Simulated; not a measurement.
# Sc4W: what a guessed cell relaxes into, part 2 of 3

Where does this trial cell of Sc4W go when cell and atoms are let free?

DFT PBE, scalar-relativistic, plane waves, PAW.

## (3) Coarse relaxation

input.yaml reads:

```yaml
crystal:
  lattice:
    - [4.53252922, 0.0, 0.0]
    - [0.0, 4.53252922, 0.0]
    - [0.0, 0.0, 4.53252922]
  atoms:
    - { symbol: Sc, position: [0.0, 0.0, 0.0] }
    - { symbol: Sc, position: [0.5, 0.5, 0.0] }
    - { symbol: Sc, position: [0.5, 0.0, 0.5] }
    - { symbol: Sc, position: [0.0, 0.5, 0.5] }
    - { symbol: W, position: [0.5, 0.5, 0.5] }
basis:
  ecutwfc: 420
kpoints:
  mp_grid: { grid: [4, 4, 4] }
hamiltonian:
  xc: pbe
scf:
  occupations: { method: gaussian, width: 0.1 }
  lower_state_search: "off"
output:
  forces: true
  stress: true
  eigenvalues: true
relax:
  adjacent_minimum: "off"
  f_tol: 0.04
  max_steps: 70
  cell: { stress_tol: 0.4 }
```

Launch:

```
$ dft run input.yaml --threads 1 --pin off --max-ram 2048MiB --backend cpu --events-out ev --progress --plain --runs-dir out
```

Standard output:

```text
Warning: RAYON_NUM_THREADS=1 ignored (pool sized by the plan → 1); use --threads N
Engine: dft, aarch64-unknown-linux-gnu
Pseudopotentials: kind: paw
Pseudopotential: Sc, paw, valence charge 11, recommended cutoff 420 eV (normal), Sc.paw
Pseudopotential: W, paw, valence charge 14, recommended cutoff 420 eV (normal), W.paw
Functional definition: PBE
  parameter kappa = 0.804
  parameter beta = 0.06672455060314922
  exchange = pbe_x(kappa = kappa, mu = beta*pi^2/3)
  correlation = pbe_c(beta = beta)
Crystal: 5 atoms, lattice volume = 93.115 Å³
Basis set: ecut = 420 eV, 1839 PW (Γ), exchange–correlation on 64×64×64 points (8 copies of the dense FFT grid, shifted against one another)
Bands: 35, of which v1, the nominal top of the filled ones, is band 29 counted from 1 (28 counted from 0)
Symmetry: 48 space group operations
Space group: Pm-3m (ITA 221), of the structure as read, at distance tolerance 4.5e-5 Å
k-points: 10 of 64
Non-local potential: Sc, projectors of the file, l = 0: 3, l = 1: 2, l = 2: 3, l = 3: 1
Non-local potential: W, projectors of the file, l = 0: 3, l = 1: 2, l = 2: 2, l = 3: 1
PAW form: soft (Blöchl's): semilocal exchange-correlation on the pseudo side does not see the compensation charge
PAW one-centre angular grid: Sc, 590 points (default); XC on 64 Gauss nodes
PAW one-centre angular grid: W, 590 points (default); XC on 64 Gauss nodes
Initial density: superposition of atomic densities (neutral atoms: chi_scale 0, normalization atom), corrected by the library's trained network
Initial wavefunctions: pseudopotential atomic-orbital guess
Functional: x = pbe(κ = 0.804, μ = 0.2195149727645171), c = pbe(β = 0.06672455060314922)
SCF iter   1: F=—  HF=-18921.875547 eV  |F-HF|=—  |Δ(HF+E_count)|=         —  Δρ=1.22e-2  dr2=8.44e-2  ethr=1.77e-3  ⟨swp⟩=5.0  Hψ=1215  notcnv=0
preconditioner: auto → Kerker (q_TF=auto, 2.521 Å⁻¹)  [metal: Δε(μ)=0.100 eV  Ē_g=3.250 eV  σ=0.100 eV  W_gap=0.48  n_scr=26 (ndim 8)  ℏωp=16.3 eV  f_vac=0.000  D(μ)=3.66/eV (n_scr^D=26)]
SCF iter   2: F=—  HF=-18921.871150 eV  |F-HF|=—  |Δ(HF+E_count)|=   4.40e-3  Δρ=6.10e-3  dr2=1.17e-2  ethr=1.45e-4  ⟨swp⟩=2.4  Hψ=607  notcnv=0  defer=5
preconditioner: auto → Resta (q_TF=auto, 2.521 Å⁻¹)  ε∞=26.2  [insulator: Δε(μ)=0.108 eV  Ē_g=3.251 eV  σ=0.100 eV  W_gap=0.52  n_scr=26 (ndim 8)  ℏωp=16.3 eV  f_vac=0.000  D(μ)=3.62/eV (n_scr^D=26)  ε∞_Penn≈26.2]
SCF iter   3: F=—  HF=-18921.874717 eV  |F-HF|=—  |Δ(HF+E_count)|=   3.57e-3  Δρ=2.25e-3  dr2=2.09e-3  ethr=2.02e-5  ⟨swp⟩=1.0  Hψ=353  notcnv=0  defer=5
SCF iter   4: F=—  HF=-18921.875314 eV  |F-HF|=—  |Δ(HF+E_count)|=   5.97e-4  Δρ=3.43e-4  dr2=1.53e-4  ethr=3.61e-6  ⟨swp⟩=1.9  Hψ=371  notcnv=0  defer=5
SCF iter   5: F=—  HF=-18921.875321 eV  |F-HF|=—  |Δ(HF+E_count)|=   6.66e-6  Δρ=1.85e-4  dr2=4.98e-5  ethr=2.63e-7  ⟨swp⟩=2.0  Hψ=553  notcnv=0  defer=5
SCF iter   6: F=—  HF=-18921.875082 eV  |F-HF|=—  |Δ(HF+E_count)|=   2.39e-4  Δρ=4.03e-5  dr2=1.32e-6  ethr=8.58e-8  ⟨swp⟩=2.0  Hψ=483  notcnv=0  defer=5
SCF iter   7: F=-18921.875082 eV  HF=-18921.875082 eV  |F-HF|=1.24e-8  |Δ(HF+E_count)|=   1.97e-8  Δρ=9.59e-6  dr2=6.10e-8  ethr=1.72e-10  ⟨swp⟩=6.1  Hψ=1404  notcnv=0
the search or the solves at the SCF's close seem to have found levels that the self-consistency loop had missed (the run counts 1). By its estimate they hold under 1e-12 electrons; where the run keeps them, the occupations were computed again with them
SCF 1 converged in 7 iterations: F = -18921.875082 eV  dr2 = 6.10e-8
relax step   1: F+E_penalty+E_count = -18921.87508205 eV  Δ(F+E_penalty+E_count) = +0.000e0 eV  max|allowed force component| = 3.366e-29 eV/Å  Δτ_max = 0.0000 Å  P = +37.584 GPa  Ω = 93.115 Å³  (7 SCF iters, dr2 threshold 1.00e-7 eV, accepted)
Crystal: 5 atoms, lattice volume = 107.408 Å³
Basis set: ecut = 420 eV, 2103 PW (Γ), exchange–correlation on 64×64×64 points (8 copies of the dense FFT grid, shifted against one another)
Initial density: handed on by an earlier stage of this run
Initial wavefunctions: those handed on with the density
iter 1 solved again at ethr=1.62e-3 eV; its pass at ethr=3.10e-3 eV (dr2=9.40e-1 eV) is discarded
SCF iter   1: F=—  HF=-18924.310914 eV  |F-HF|=—  |Δ(HF+E_count)|=         —  Δρ=1.57e-2  dr2=9.49e-1  ethr=1.62e-3  ⟨swp⟩=1.0  Hψ=1780  notcnv=0
preconditioner: auto → Resta (q_TF=auto, 2.462 Å⁻¹)  ε∞=30.9  [insulator: Δε(μ)=0.108 eV  Ē_g=2.780 eV  σ=0.100 eV  W_gap=0.53  n_scr=26 (ndim 8)  ℏωp=15.2 eV  f_vac=0.000  D(μ)=5.64/eV (n_scr^D=56)  ε∞_Penn≈30.9]
SCF iter   2: F=—  HF=-18924.216166 eV  |F-HF|=—  |Δ(HF+E_count)|=   9.47e-2  Δρ=7.79e-3  dr2=7.71e-2  ethr=1.62e-3  ⟨swp⟩=2.9  Hψ=548  notcnv=0  defer=1
preconditioner: auto → Kerker (q_TF=auto, 2.462 Å⁻¹)  [metal: Δε(μ)=0.027 eV  Ē_g=2.943 eV  σ=0.100 eV  W_gap=0.15  n_scr=26 (ndim 8)  ℏωp=15.2 eV  f_vac=0.000  D(μ)=6.77/eV (n_scr^D=80)]
SCF iter   3: F=—  HF=-18924.205539 eV  |F-HF|=—  |Δ(HF+E_count)|=   1.06e-2  Δρ=3.69e-3  dr2=1.84e-2  ethr=1.33e-4  ⟨swp⟩=2.0  Hψ=466  notcnv=0  defer=2
SCF iter   4: F=—  HF=-18924.200968 eV  |F-HF|=—  |Δ(HF+E_count)|=   4.57e-3  Δρ=9.65e-4  dr2=1.60e-3  ethr=3.17e-5  ⟨swp⟩=2.0  Hψ=597  notcnv=0  defer=4
SCF iter   5: F=—  HF=-18924.200758 eV  |F-HF|=—  |Δ(HF+E_count)|=   2.11e-4  Δρ=3.15e-4  dr2=9.65e-5  ethr=2.77e-6  ⟨swp⟩=2.0  Hψ=421  notcnv=0  defer=4
SCF iter   6: F=—  HF=-18924.200794 eV  |F-HF|=—  |Δ(HF+E_count)|=   3.59e-5  Δρ=1.07e-4  dr2=2.66e-5  ethr=1.66e-7  ⟨swp⟩=2.0  Hψ=414  notcnv=0  defer=4
SCF iter   7: F=—  HF=-18924.200793 eV  |F-HF|=—  |Δ(HF+E_count)|=   1.08e-6  Δρ=2.60e-5  dr2=1.54e-6  ethr=4.59e-8  ⟨swp⟩=2.0  Hψ=412  notcnv=0  defer=4
SCF iter   8: F=-18924.200792 eV  HF=-18924.200792 eV  |F-HF|=9.63e-8  |Δ(HF+E_count)|=   9.81e-8  Δρ=8.58e-6  dr2=1.37e-7  ethr=8.62e-10  ⟨swp⟩=6.8  Hψ=1326  notcnv=0
SCF 2 converged in 8 iterations: F = -18924.200792 eV  dr2 = 1.37e-7
relax step   2: F+E_penalty+E_count = -18924.20079237 eV  Δ(F+E_penalty+E_count) = -2.326e0 eV  max|allowed force component| = 8.862e-30 eV/Å  Δτ_max = 0.0000 Å  P = +16.987 GPa  Ω = 107.408 Å³  energy of the carried Pulay correction = -3.305e-3 eV  (8 SCF iters, dr2 threshold 5.00e-7 eV, accepted)
Crystal: 5 atoms, lattice volume = 122.905 Å³
Basis set: ecut = 420 eV, 2469 PW (Γ), exchange–correlation on 64×64×64 points (8 copies of the dense FFT grid, shifted against one another)
iter 1 solved again at ethr=1.27e-3 eV; its pass at ethr=3.10e-3 eV (dr2=7.36e-1 eV) is discarded
SCF iter   1: F=—  HF=-18925.251687 eV  |F-HF|=—  |Δ(HF+E_count)|=         —  Δρ=1.26e-2  dr2=7.48e-1  ethr=1.27e-3  ⟨swp⟩=1.0  Hψ=1820  notcnv=0
preconditioner: auto → Resta (q_TF=auto, 2.407 Å⁻¹)  ε∞=33.4  [insulator: Δε(μ)=0.124 eV  Ē_g=2.497 eV  σ=0.100 eV  W_gap=0.62  n_scr=26 (ndim 8)  ℏωp=14.2 eV  f_vac=0.000  D(μ)=7.30/eV (n_scr^D=80)  ε∞_Penn≈33.4]
SCF iter   2: F=—  HF=-18925.199661 eV  |F-HF|=—  |Δ(HF+E_count)|=   5.20e-2  Δρ=5.21e-3  dr2=1.28e-1  ethr=1.27e-3  ⟨swp⟩=2.1  Hψ=408  notcnv=0
SCF iter   3: F=—  HF=-18925.187708 eV  |F-HF|=—  |Δ(HF+E_count)|=   1.20e-2  Δρ=9.52e-4  dr2=7.35e-4  ethr=2.21e-4  ⟨swp⟩=1.9  Hψ=405  notcnv=0
SCF iter   4: F=—  HF=-18925.187807 eV  |F-HF|=—  |Δ(HF+E_count)|=   9.89e-5  Δρ=2.07e-4  dr2=8.96e-5  ethr=1.27e-6  ⟨swp⟩=2.0  Hψ=442  notcnv=0
SCF iter   5: F=—  HF=-18925.188795 eV  |F-HF|=—  |Δ(HF+E_count)|=   9.87e-4  Δρ=6.04e-5  dr2=4.64e-6  ethr=1.55e-7  ⟨swp⟩=2.0  Hψ=563  notcnv=0
SCF iter   6: F=—  HF=-18925.188795 eV  |F-HF|=—  |Δ(HF+E_count)|=   4.33e-7  Δρ=2.25e-5  dr2=6.84e-7  ethr=8.62e-10  ⟨swp⟩=7.4  Hψ=1574  notcnv=0
SCF iter   7: F=-18925.188795 eV  HF=-18925.188795 eV  |F-HF|=4.98e-8  |Δ(HF+E_count)|=   1.46e-7  Δρ=6.28e-6  dr2=7.30e-8  ethr=8.62e-10  ⟨swp⟩=4.7  Hψ=1165  notcnv=0
SCF 3 converged in 7 iterations: F = -18925.188795 eV  dr2 = 7.30e-8
relax step   3: F+E_penalty+E_count = -18925.18879511 eV  Δ(F+E_penalty+E_count) = -9.880e-1 eV  max|allowed force component| = 1.607e-29 eV/Å  Δτ_max = 0.0000 Å  P = +4.456 GPa  Ω = 122.905 Å³  energy of the carried Pulay correction = -6.148e-3 eV  (7 SCF iters, dr2 threshold 5.00e-7 eV, accepted)
Crystal: 5 atoms, lattice volume = 129.541 Å³
Basis set: ecut = 420 eV, 2517 PW (Γ), exchange–correlation on 64×64×64 points (8 copies of the dense FFT grid, shifted against one another)
iter 1 solved again at ethr=2.48e-4 eV; its pass at ethr=3.10e-3 eV (dr2=1.44e-1 eV) is discarded
SCF iter   1: F=—  HF=-18925.301203 eV  |F-HF|=—  |Δ(HF+E_count)|=         —  Δρ=5.25e-3  dr2=1.43e-1  ethr=2.48e-4  ⟨swp⟩=1.2  Hψ=1730  notcnv=0
preconditioner: auto → Kerker (q_TF=auto, 2.386 Å⁻¹)  [metal: Δε(μ)=0.067 eV  Ē_g=2.433 eV  σ=0.100 eV  W_gap=0.36  n_scr=26 (ndim 8)  ℏωp=13.8 eV  f_vac=0.000  D(μ)=7.72/eV (n_scr^D=80)]
SCF iter   2: F=—  HF=-18925.292472 eV  |F-HF|=—  |Δ(HF+E_count)|=   8.73e-3  Δρ=2.24e-3  dr2=2.87e-2  ethr=2.47e-4  ⟨swp⟩=1.2  Hψ=352  notcnv=0
SCF iter   3: F=—  HF=-18925.290142 eV  |F-HF|=—  |Δ(HF+E_count)|=   2.33e-3  Δρ=3.63e-4  dr2=1.55e-4  ethr=4.95e-5  ⟨swp⟩=1.9  Hψ=382  notcnv=0
SCF iter   4: F=—  HF=-18925.291530 eV  |F-HF|=—  |Δ(HF+E_count)|=   1.39e-3  Δρ=1.07e-4  dr2=2.26e-5  ethr=2.67e-7  ⟨swp⟩=2.0  Hψ=441  notcnv=0
SCF iter   5: F=—  HF=-18925.291527 eV  |F-HF|=—  |Δ(HF+E_count)|=   2.57e-6  Δρ=2.89e-5  dr2=1.70e-6  ethr=3.89e-8  ⟨swp⟩=2.0  Hψ=429  notcnv=0
SCF iter   6: F=-18925.291527 eV  HF=-18925.291527 eV  |F-HF|=1.15e-7  |Δ(HF+E_count)|=   9.23e-8  Δρ=9.73e-6  dr2=1.99e-7  ethr=8.62e-10  ⟨swp⟩=7.2  Hψ=1450  notcnv=0
SCF 4 converged in 6 iterations: F = -18925.291527 eV  dr2 = 1.99e-7
relax step   4: F+E_penalty+E_count = -18925.29152686 eV  Δ(F+E_penalty+E_count) = -1.027e-1 eV  max|allowed force component| = 7.037e-29 eV/Å  Δτ_max = 0.0000 Å  P = +0.685 GPa  Ω = 129.541 Å³  energy of the carried Pulay correction = -7.190e-3 eV  (6 SCF iters, dr2 threshold 5.00e-7 eV, accepted)
Crystal: 5 atoms, lattice volume = 130.952 Å³
Basis set: ecut = 420 eV, 2553 PW (Γ), exchange–correlation on 64×64×64 points (8 copies of the dense FFT grid, shifted against one another)
iter 1 solved again at ethr=9.85e-6 eV; its pass at ethr=3.10e-3 eV (dr2=5.71e-3 eV) is discarded
SCF iter   1: F=—  HF=-18925.293212 eV  |F-HF|=—  |Δ(HF+E_count)|=         —  Δρ=1.04e-3  dr2=5.68e-3  ethr=9.85e-6  ⟨swp⟩=2.7  Hψ=1645  notcnv=0
preconditioner: auto → Kerker (q_TF=auto, 2.382 Å⁻¹)  [metal: Δε(μ)=0.030 eV  Ē_g=2.427 eV  σ=0.100 eV  W_gap=0.17  n_scr=26 (ndim 8)  ℏωp=13.8 eV  f_vac=0.000  D(μ)=7.75/eV (n_scr^D=80)]
SCF iter   2: F=—  HF=-18925.292859 eV  |F-HF|=—  |Δ(HF+E_count)|=   3.53e-4  Δρ=4.28e-4  dr2=1.08e-3  ethr=9.80e-6  ⟨swp⟩=1.2  Hψ=352  notcnv=0
SCF iter   3: F=—  HF=-18925.292771 eV  |F-HF|=—  |Δ(HF+E_count)|=   8.82e-5  Δρ=7.53e-5  dr2=6.55e-6  ethr=1.87e-6  ⟨swp⟩=1.9  Hψ=378  notcnv=0
SCF iter   4: F=—  HF=-18925.294205 eV  |F-HF|=—  |Δ(HF+E_count)|=   1.43e-3  Δρ=2.26e-5  dr2=1.01e-6  ethr=1.13e-8  ⟨swp⟩=2.0  Hψ=438  notcnv=0
iter 5 did not close the SCF: its close was put off for the readings that it lacked (scf_convergence_deferred on its scf_iter line)
SCF iter   5: F=-18925.294205 eV  HF=-18925.294205 eV  |F-HF|=1.77e-8  |Δ(HF+E_count)|=   1.29e-7  Δρ=5.75e-6  dr2=6.39e-8  ethr=1.74e-9  ⟨swp⟩=2.0  Hψ=424  notcnv=0
SCF iter   6: F=-18925.294205 eV  HF=-18925.294205 eV  |F-HF|=3.06e-9  |Δ(HF+E_count)|=   3.85e-9  Δρ=1.80e-6  dr2=6.27e-9  ethr=1.10e-10  ⟨swp⟩=3.1  Hψ=1010  notcnv=0
SCF 5 converged in 6 iterations: F = -18925.294205 eV  dr2 = 6.27e-9
relax step   5: F+E_penalty+E_count = -18925.29420518 eV  Δ(F+E_penalty+E_count) = -2.678e-3 eV  max|allowed force component| = 1.052e-29 eV/Å  Δτ_max = 0.0000 Å  P = -0.024 GPa  Ω = 130.952 Å³  energy of the carried Pulay correction = -7.400e-3 eV  (6 SCF iters, dr2 threshold 5.00e-7 eV, accepted)
Basis set: ecut = 420 eV, 2553 PW (Γ), exchange–correlation on 72×72×72 points (8 copies of the dense FFT grid, shifted against one another)
Initial wavefunctions: pseudopotential atomic-orbital guess (no wavefunctions were taken with the density)
iter 1 solved again at ethr=1.67e-6 eV; its pass at ethr=3.10e-3 eV (dr2=9.71e-4 eV) is discarded
SCF iter   1: F=—  HF=-18925.309146 eV  |F-HF|=—  |Δ(HF+E_count)|=         —  Δρ=3.67e-4  dr2=2.04e-5  ethr=1.67e-6  ⟨swp⟩=3.4  Hψ=2166  notcnv=0
preconditioner: auto → Kerker (q_TF=auto, 2.382 Å⁻¹)  [metal: Δε(μ)=0.031 eV  Ē_g=2.438 eV  σ=0.100 eV  W_gap=0.17  n_scr=26 (ndim 8)  ℏωp=13.8 eV  f_vac=0.000  D(μ)=7.72/eV (n_scr^D=80)]
SCF iter   2: F=—  HF=-18925.309033 eV  |F-HF|=—  |Δ(HF+E_count)|=   1.13e-4  Δρ=1.89e-4  dr2=5.56e-6  ethr=3.52e-8  ⟨swp⟩=3.1  Hψ=705  notcnv=0  defer=1
SCF iter   3: F=—  HF=-18925.309080 eV  |F-HF|=—  |Δ(HF+E_count)|=   4.71e-5  Δρ=1.94e-5  dr2=1.54e-7  ethr=9.59e-9  ⟨swp⟩=2.0  Hψ=589  notcnv=0  defer=1
SCF iter   4: F=—  HF=-18925.309081 eV  |F-HF|=—  |Δ(HF+E_count)|=   2.61e-7  Δρ=2.50e-6  dr2=7.66e-9  ethr=2.66e-10  ⟨swp⟩=2.0  Hψ=440  notcnv=0  defer=1
iter 5 did not close the SCF: its close was put off for the readings that it lacked (scf_convergence_deferred on its scf_iter line)
SCF iter   5: F=-18925.309081 eV  HF=-18925.309081 eV  |F-HF|=6.91e-11  |Δ(HF+E_count)|=  6.40e-10  Δρ=7.74e-7  dr2=5.88e-10  ethr=1.32e-11  ⟨swp⟩=2.0  Hψ=435  notcnv=0  defer=1
SCF iter   6: F=-18925.309081 eV  HF=-18925.309081 eV  |F-HF|=1.82e-11  |Δ(HF+E_count)|=  1.38e-10  Δρ=1.53e-7  dr2=4.13e-11  ethr=1.01e-12  ⟨swp⟩=2.8  Hψ=1053  notcnv=0
SCF 6 converged in 6 iterations: F = -18925.309081 eV  dr2 = 4.13e-11
relax step   6: F+E_penalty+E_count = -18925.30908068 eV  Δ(F+E_penalty+E_count) = -1.488e-2 eV  max|allowed force component| = 2.967e-29 eV/Å  Δτ_max = 0.0000 Å  P = +0.219 GPa  Ω = 130.952 Å³  stress off target by 2.19e-1 GPa  SCF on the basis re-selected at this cell (its energy is not comparable with the rows above)  (6 SCF iters)
basis re-selected at this cell: Δ(F+E_penalty+E_count) = -1.488e-2 eV, ΔP = +0.242 GPa vs the last step (what re-selecting the basis moved, of the pressure what is left beyond the Pulay correction that the steps carried, after the strain that the cell walked since its last selection, with what the two solves' SCF thresholds leave and, on support functions, any second-order correction that the steps lacked; it is no measure of the basis error at this ecutwfc). The dense FFT grid was sized anew with the basis: this SCF ran on 36×36×36 points, the steps before it on 32×32×32, so part of this shift can come from that change (see relax.cell in the input reference). This SCF's stress stands 2.19e-1 GPa from its target on what of the cell is left free (relax.cell.stress_tol is 4.00e-1 GPa) and its largest allowed force component is 2.97e-29 eV/Å (relax.f_tol is 4.00e-2 eV/Å): within both
SCF converged after 6 iterations
Free energy (F): -18925.309081 eV
Harris-Foulkes:  -18925.309081 eV  (|F-HF|=1.82e-11)
Internal energy: -18925.270510 eV  (E = F + TS)
E sigma→0 (E₀):  -18925.289795 eV
Entropy (-TS):   -0.038571 eV (-7.714 meV/atom)
Fermi energy:    9.290925 eV
--- Per-component energies (eV) ---
  E_band       = -932.461684
  E_kinetic    = 1493.438078
  E_local      = -5139.158963  (includes V_loc(G=0)·N_el)
  E_nonlocal   = 341.148452
  E_hartree    = 1857.891238
  E_xc         = -681.314982
  E_vxc        = -751.700326  (∫ρ·V_xc dr)
  E_paw        = -12386.724895  (= ΣΔE_a)
  E_vpaw       = -591.971156  (= ΣTr[D̂ρ^β])
  E_aug_tail   = -0.000021  (compensation charges beyond the density's cutoff)
  E_ewald      = -4410.549415
  E_smearing   = -0.038571  (= −TS)
  E_closure    = 0.000000  (closes the sum)
  Σ components = -18925.309081   (vs F -18925.309081, Δ=0.00e0)
--- Forces (eV/Å), atoms counted from 1 ---
  atom   1  Sc    -0.00000000    -0.00000000     0.00000000
  atom   2  Sc    -0.00000000    -0.00000000    -0.00000000
  atom   3  Sc    -0.00000000     0.00000000    -0.00000000
  atom   4  Sc     0.00000000     0.00000000    -0.00000000
  atom   5  W      0.00000000    -0.00000000     0.00000000
  max |Σ_I F_I| component: 1.99e-29 eV/Å
--- Stress (GPa, compression-positive) ---
        0.218688      -0.000000      -0.000000
       -0.000000       0.218688       0.000000
       -0.000000       0.000000       0.218688
  P = ⅓ Tr σ = 0.2187 GPa (2.187 kbar)
--- Band table (eV; the first three rows and the last of 10) ---
  k-point 0: bands = ["-63.4180", "-41.3655", "-39.8756", "-39.8607", "-39.8607", "-27.9019", "-27.9019", "-27.9019", "-19.9446", "-19.9446", "-19.9446", "-18.5817", "-18.5817", "-18.5817", "-18.5648", "-18.5648", "-18.5648", "-18.3570", "-18.3570", "-18.3570", "3.9744", "6.9652", "6.9652", "6.9652", "7.2325", "7.2325", "7.6138", "8.4671", "8.4671", "9.9266", "9.9266", "9.9266", "10.2949", "10.2949", "10.2949"]
  k-point 1: bands = ["-63.4179", "-41.3654", "-39.8748", "-39.8647", "-39.8607", "-27.9016", "-27.9016", "-27.8719", "-19.9444", "-19.9442", "-19.9442", "-18.5819", "-18.5797", "-18.5797", "-18.5677", "-18.5677", "-18.5654", "-18.4294", "-18.3583", "-18.3583", "4.3941", "6.9912", "7.0464", "7.1940", "7.1940", "7.3209", "8.1129", "8.4605", "8.6231", "9.6214", "9.6214", "9.7564", "10.1805", "10.4212", "10.4212"]
  k-point 2: bands = ["-63.4179", "-41.3654", "-39.8719", "-39.8706", "-39.8607", "-27.9014", "-27.9014", "-27.8415", "-19.9441", "-19.9438", "-19.9438", "-18.5795", "-18.5744", "-18.5744", "-18.5740", "-18.5740", "-18.5661", "-18.5044", "-18.3597", "-18.3597", "5.1205", "6.1439", "7.1369", "7.4030", "7.4879", "7.4879", "8.5130", "8.8469", "9.2475", "9.2475", "9.3067", "9.5788", "10.3218", "11.0521", "11.0521"]
  k-point 9: bands = ["-63.4178", "-41.3653", "-39.8719", "-39.8719", "-39.8719", "-27.8405", "-27.8405", "-27.8405", "-19.9463", "-19.9463", "-19.9463", "-18.6210", "-18.6210", "-18.6210", "-18.5811", "-18.5279", "-18.5279", "-18.5279", "-18.4654", "-18.4654", "7.6900", "7.6900", "7.6900", "7.8319", "7.8319", "7.8319", "7.8407", "7.9214", "10.0088", "10.0088", "10.2431", "10.2431", "10.5279", "10.5279", "10.5279"]
--- Relaxed structure (5 steps of the walk, 5 accepted, 1 SCFs on fresh bases) ---
  F+E_penalty+E_count = -18925.30908068 eV   max|allowed force component| = 2.967e-29 eV/Å   (the final SCF, on the basis selected at the relaxed cell)
  cell:  # Å, volume = 130.9521 Å³
    - [5.0781341889807186, 8.985666896781697e-33, 2.0543252740130515e-33]
    - [2.9510864043683585e-33, 5.0781341889807186, 1.2839532962581572e-34]
    - [1.0271626370065257e-33, 0.0, 5.0781341889807186]
  atoms:
    - { symbol: Sc, position: [8.022443280692966e-36, -2.818920587221582e-36, -2.2130878016772597e-37] }
    - { symbol: Sc, position: [0.5, 0.5, 8.039676247957325e-48] }
    - { symbol: Sc, position: [0.5, 1.0954784617175923e-36, 0.5] }
    - { symbol: Sc, position: [-5.5880466988637636e-36, 0.5, 0.5] }
    - { symbol: W, position: [0.5, 0.5, 0.5] }
```

Run time: 17 s. Hardware: 1 thread of Arm Neoverse V1, shared host; peak memory 0.39 GiB.

Step by step:

```
step  E - E(step 1) (eV/cell)  largest force component (eV/Å)  pressure (GPa)  volume (Å³)
   1                   0.0000                          0.0000           37.58        93.12
   2                  -2.3257                          0.0000           16.99       107.41
   3                  -3.3137                          0.0000            4.46       122.91
   4                  -3.4164                          0.0000            0.68       129.54
   5                  -3.4191                          0.0000           -0.02       130.95
   6                  -3.4340                          0.0000            0.22       130.95
```

Step 1 is the start. Step 6 repeats the geometry before it on a plane-wave basis chosen anew for that cell, so its energy need not be comparable with the rows above.

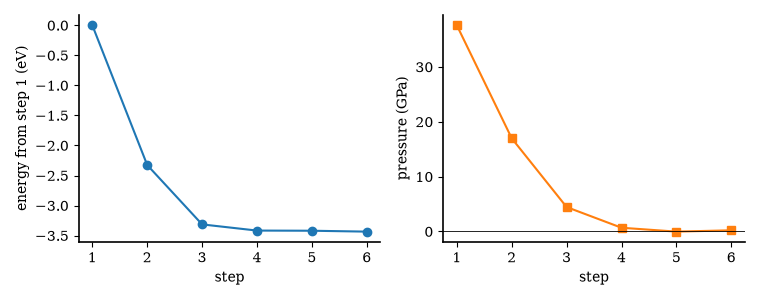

Energy and pressure along the relaxation.

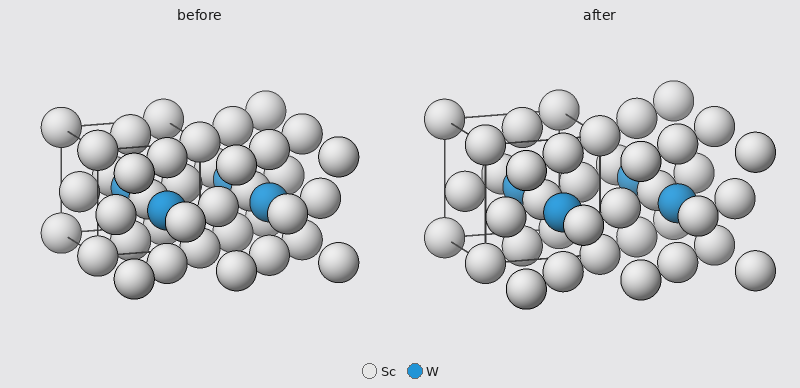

Before and after, at one scale.

|  | before | after | change |
| --- | --- | --- | --- |
| a (Å) | 4.533 | 5.078 | +12.0 % |
| b (Å) | 4.533 | 5.078 | +12.0 % |
| c (Å) | 4.533 | 5.078 | +12.0 % |
| volume (Å³/atom) | 18.62 | 26.19 | +40.6 % |
| shortest distance (Å) | 2.266 | 2.539 | +12.0 % |
| space group (0.01 Å) | Pm-3m | Pm-3m | same |

Forces and stress were held to the start's 48 operations: a distortion of lower symmetry was not tested.

(Continued in part 3 of 3.)
